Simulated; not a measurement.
**SiH3ClO: geometry relaxation**

- system: SiH3ClO
- method: RKS PBE0-D4/def2-TZVP

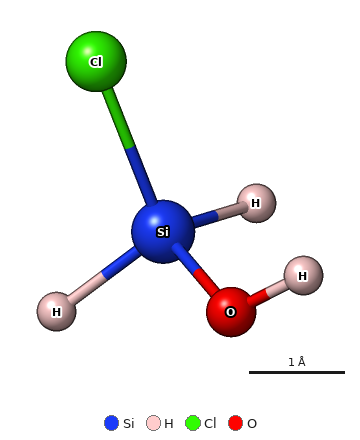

The structure as given in the input (ball-and-stick view, seen at a tilt). Bond lengths as drawn: Cl–Si 2.04 Å, H–O 0.96 Å, H–Si 1.47 to 1.48 Å and O–Si 1.65 Å.

## Key numbers

| quantity | value |
| --- | --- |
| outcome | converged |
| total energy | −22490.7893 eV |
| mean-field energy | −22490.6998 eV |
| dispersion energy | −0.0896 eV |
| SCF solution under orbital rotations | stable |
| largest force (length of the vector) at the end | 0.001 eV/Å |
| dipole moment | 1.46 D |
| hardware | 4 threads of Arm Neoverse V2, 23 GiB of memory available, shared host |
| wall time | 6.5 s (CPU time 22 s) |
| peak memory | 0.42 GiB |

## The input
```yaml
crystal:
  periodic: [false, false, false]
  atoms:
    - {symbol: Si, position_ang: [-0.582668, 0.826110, -0.271891]}
    - {symbol: H, position_ang: [-0.745772, 1.404612, -1.621860]}
    - {symbol: H, position_ang: [-1.766847, 0.097477, 0.210959]}
    - {symbol: Cl, position_ang: [-0.157830, 2.372936, 0.994728]}
    - {symbol: O, position_ang: [0.642769, -0.281306, -0.262859]}
    - {symbol: H, position_ang: [1.518561, -0.002135, -0.539531]}
basis:
  gaussian: {orbitals: def2-TZVP}
hamiltonian: {xc: pbe0, dispersion: d4}
relax: {f_tol: 0.005, max_steps: 200}
```

Launched with:
```bash
dft run in.yaml --threads 4 --pin off --events-out ev --progress --plain --max-ram 9574MiB
```

## Output
```
Functional definition: PBE0
  name "PBE0"
  cite "Adamo & Barone, J. Chem. Phys. 110, 6158 (1999) doi:10.1063/1.478522"
  cite "Perdew, Burke & Ernzerhof, Phys. Rev. Lett. 77, 3865 (1996) doi:10.1103/PhysRevLett.77.3865"
  parent pbe
  parameter a = 0.25
  parameter kappa = 0.804
  parameter beta = 0.06672455060314922
  exchange = (1 - a)*pbe_x(kappa = kappa, mu = beta*pi^2/3) + a*exact_x
  correlation = pbe_c(beta = beta)
819 factors; their error is unknown
mean field evaluation 1: about -22486.4883 eV, gradient 5.1e1 eV
mean field evaluation 2: about -22478.0713 eV, gradient 8.4e1 eV
mean field evaluation 4: about -22490.6069 eV, gradient 2.1e0 eV
mean field evaluation 8: about -22490.6140 eV, gradient 5.4e-2 eV
mean field evaluation 16: about -22490.6891 eV, gradient 6.0e-5 eV
mean field -22490.68913740 eV, -826.5175810630 hartree, gradient 6.0e-5 eV, S^2 0.000000; 0 other end points of the search recorded, 0 dependent functions left out
the calculation of the forces begins
reference -22490.68916399 eV, -826.5175820400 hartree; 21, 21 occupied and 102, 102 virtual orbitals, 819 factors
relax step   1: F+E_penalty+E_count = -22490.77871019 eV  Δ(F+E_penalty+E_count) = +0.000e0 eV  max|allowed force component| = 6.277e-1 eV/Å  Δτ_max = 0.0000 Å  (25 SCF iters, accepted)
these checks for a lower state are left out or cut short: starts, cluster_reference, orbital_swaps, neighbouring_geometries, increment
819 factors; their error is unknown
mean field -22490.69749129 eV, -826.5178880625 hartree, gradient 8.3e-6 eV, S^2 0.000000; 0 other end points of the search recorded, 0 dependent functions left out
the calculation of the forces begins
reference -22490.69751788 eV, -826.5178890396 hartree; 21, 21 occupied and 102, 102 virtual orbitals, 819 factors
relax step   2: F+E_penalty+E_count = -22490.78693176 eV  Δ(F+E_penalty+E_count) = -8.222e-3 eV  max|allowed force component| = 2.783e-1 eV/Å  Δτ_max = 0.0194 Å  (29 SCF iters, accepted)
these checks for a lower state are left out or cut short: starts, cluster_reference, orbital_swaps, neighbouring_geometries, increment
819 factors; their error is unknown
mean field -22490.69968420 eV, -826.5179686504 hartree, gradient 8.2e-6 eV, S^2 0.000000; 0 other end points of the search recorded, 0 dependent functions left out
the calculation of the forces begins
reference -22490.69971074 eV, -826.5179696259 hartree; 21, 21 occupied and 102, 102 virtual orbitals, 819 factors
relax step   3: F+E_penalty+E_count = -22490.78924489 eV  Δ(F+E_penalty+E_count) = -2.313e-3 eV  max|allowed force component| = 1.656e-2 eV/Å  Δτ_max = 0.0082 Å  (29 SCF iters, accepted)
these checks for a lower state are left out or cut short: starts, cluster_reference, orbital_swaps, neighbouring_geometries, increment
819 factors; their error is unknown
mean field evaluation 32: about -22490.6258 eV, gradient 2.0e-1 eV
mean field -22490.69971222 eV, -826.5179696802 hartree, gradient 1.4e-5 eV, S^2 0.000000; 0 other end points of the search recorded, 0 dependent functions left out
the calculation of the forces begins
reference -22490.69973876 eV, -826.5179706556 hartree; 21, 21 occupied and 102, 102 virtual orbitals, 819 factors
relax step   4: F+E_penalty+E_count = -22490.78927430 eV  Δ(F+E_penalty+E_count) = -2.941e-5 eV  max|allowed force component| = 1.188e-2 eV/Å  Δτ_max = 0.0021 Å  (20 SCF iters, accepted)
these checks for a lower state are left out or cut short: starts, cluster_reference, orbital_swaps, neighbouring_geometries, increment
819 factors; their error is unknown
mean field -22490.69971733 eV, -826.5179698680 hartree, gradient 1.6e-5 eV, S^2 0.000000; 0 other end points of the search recorded, 0 dependent functions left out
the calculation of the forces begins
reference -22490.69974387 eV, -826.5179708434 hartree; 21, 21 occupied and 102, 102 virtual orbitals, 819 factors
relax step   5: F+E_penalty+E_count = -22490.78928350 eV  Δ(F+E_penalty+E_count) = -9.201e-6 eV  max|allowed force component| = 1.375e-2 eV/Å  Δτ_max = 0.0029 Å  (21 SCF iters, accepted)
these checks for a lower state are left out or cut short: starts, cluster_reference, orbital_swaps, neighbouring_geometries, increment
819 factors; their error is unknown
mean field -22490.69972635 eV, -826.5179701996 hartree, gradient 1.1e-5 eV, S^2 0.000000; 0 other end points of the search recorded, 0 dependent functions left out
the calculation of the forces begins
reference -22490.69975289 eV, -826.5179711750 hartree; 21, 21 occupied and 102, 102 virtual orbitals, 819 factors
relax step   6: F+E_penalty+E_count = -22490.78929158 eV  Δ(F+E_penalty+E_count) = -8.079e-6 eV  max|allowed force component| = 1.244e-3 eV/Å  Δτ_max = 0.0007 Å  (20 SCF iters, accepted)
819 factors; their error is unknown
mean field evaluation 64: about -22490.6997 eV, gradient 4.6e-4 eV
```

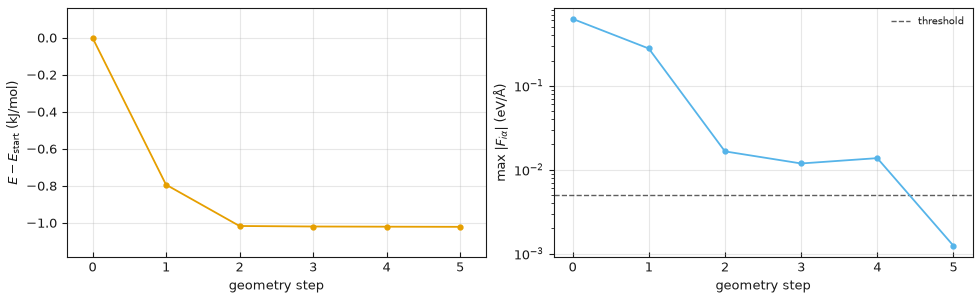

Progress of the relaxation, step by step (the first geometry is step 0 here and step 1 in the log).

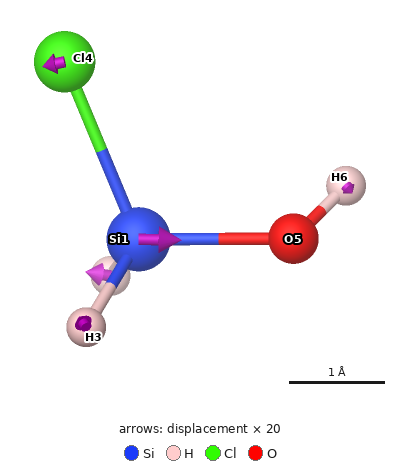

The starting structure with the displacements as pink arrows, magnified 20 times (ball-and-stick view, seen on its broad side). The two geometries are laid on each other by the best rigid fit. Over 5 geometry steps the energy falls by 1.02 kJ/mol. The largest force component goes from 0.63 to 0.0012 eV/Å. The atom that moves furthest after the best rigid fit is Si1 (0.023 Å). Largest moves by element: Si 0.023 Å, H 0.014 Å, Cl 0.012 Å, O 0.004 Å. Among the contacts that change: Si1–O5 1.652 → 1.633 Å, Si1–Cl4 2.044 → 2.055 Å. (Atoms are counted from 1 in the order of the input.)

```
mean field -22490.69972635 eV, -826.5179701996 hartree, gradient 1.1e-5 eV, S^2 0.000000; 1 other end points of the search recorded, 0 dependent functions left out
the calculation of the forces begins
reference -22490.69975289 eV, -826.5179711750 hartree; 21, 21 occupied and 102, 102 virtual orbitals, 819 factors
Total energy: -22490.78931813 eV, -826.5212626366 hartree
Atom 0 at    -0.565022     0.812087    -0.275427 Å, force     0.000505    -0.000127     0.000534 eV/Å
Atom 1 at    -0.755798     1.412422    -1.615699 Å, force    -0.000164     0.000305     0.000152 eV/Å
Atom 2 at    -1.765283     0.106399     0.208748 Å, force     0.000145    -0.000356    -0.000204 eV/Å
Atom 3 at    -0.168364     2.379104     0.993848 Å, force    -0.000021     0.000311    -0.000388 eV/Å
Atom 4 at     0.644269    -0.284682    -0.261526 Å, force    -0.001244    -0.000320    -0.000200 eV/Å
Atom 5 at     1.518411    -0.007635    -0.540397 Å, force     0.000778     0.000186     0.000106 eV/Å
Dipole moment:     0.158015    -0.037581    -0.256947 e Å
```

## Trajectory as extended XYZ (Å, eV, eV/Å), 6 frames, from step=1 to step=6
```
6
Properties=species:S:1:pos:R:3:forces:R:3 step=1 energy=-22490.77871
Si   -0.5827    0.8261   -0.2719    0.6277  -0.5827  -0.1126
H    -0.7458    1.4046   -1.6219   -0.0919   0.0755  -0.0153
H    -1.7668    0.0975    0.2110   -0.0672   0.0417   0.0092
Cl   -0.1578    2.3729    0.9947   -0.0311   0.1517   0.0943
O     0.6428   -0.2813   -0.2629   -0.3372   0.2948   0.0078
H     1.5186   -0.0021   -0.5395   -0.1001   0.0191   0.0165
6
Properties=species:S:1:pos:R:3:forces:R:3 step=2 energy=-22490.78693
Si   -0.5669    0.8180   -0.2742    0.2592  -0.2783  -0.0202
H    -0.7562    1.4127   -1.6164   -0.0027   0.0168  -0.0018
H    -1.7633    0.1076    0.2107   -0.0121   0.0012   0.0010
Cl   -0.1744    2.3829    0.9959    0.0159   0.0053   0.0036
O     0.6470   -0.2912   -0.2656   -0.2475   0.2433   0.0201
H     1.5220   -0.0123   -0.5409   -0.0128   0.0117  -0.0027
6
Properties=species:S:1:pos:R:3:forces:R:3 step=3 energy=-22490.78924
Si   -0.5648    0.8118   -0.2756   -0.0059  -0.0090   0.0056
H    -0.7538    1.4137   -1.6154   -0.0028  -0.0056  -0.0013
H    -1.7641    0.1055    0.2098   -0.0046   0.0033  -0.0056
Cl   -0.1691    2.3794    0.9928    0.0043   0.0030   0.0050
O     0.6436   -0.2865   -0.2611    0.0002   0.0166  -0.0040
H     1.5165   -0.0063   -0.5410    0.0087  -0.0083   0.0003
6
Properties=species:S:1:pos:R:3:forces:R:3 step=4 energy=-22490.78927
Si   -0.5648    0.8120   -0.2751   -0.0043  -0.0053   0.0015
H    -0.7550    1.4120   -1.6156    0.0005   0.0013   0.0000
H    -1.7653    0.1061    0.2083   -0.0010   0.0020   0.0015
Cl   -0.1678    2.3792    0.9938   -0.0005  -0.0023  -0.0016
O     0.6440   -0.2857   -0.2609    0.0025   0.0119  -0.0033
H     1.5170   -0.0059   -0.5410    0.0029  -0.0076   0.0019
6
Properties=species:S:1:pos:R:3:forces:R:3 step=5 energy=-22490.78928
Si   -0.5653    0.8119   -0.2752    0.0077   0.0055  -0.0035
H    -0.7557    1.4124   -1.6155   -0.0024   0.0000   0.0003
H    -1.7658    0.1063    0.2087    0.0025  -0.0010   0.0005
Cl   -0.1683    2.3793    0.9937   -0.0017  -0.0018  -0.0002
O     0.6445   -0.2842   -0.2619   -0.0138  -0.0090   0.0061
H     1.5189   -0.0080   -0.5404    0.0077   0.0064  -0.0032
6
Properties=species:S:1:pos:R:3:forces:R:3 step=6 energy=-22490.78929
Si   -0.5650    0.8121   -0.2754    0.0005  -0.0001   0.0005
H    -0.7558    1.4124   -1.6157   -0.0002   0.0003   0.0002
H    -1.7653    0.1064    0.2087    0.0001  -0.0004  -0.0002
Cl   -0.1684    2.3791    0.9938    0.0000   0.0003  -0.0004
O     0.6443   -0.2847   -0.2615   -0.0012  -0.0003  -0.0002
H     1.5184   -0.0076   -0.5404    0.0008   0.0002   0.0001
```
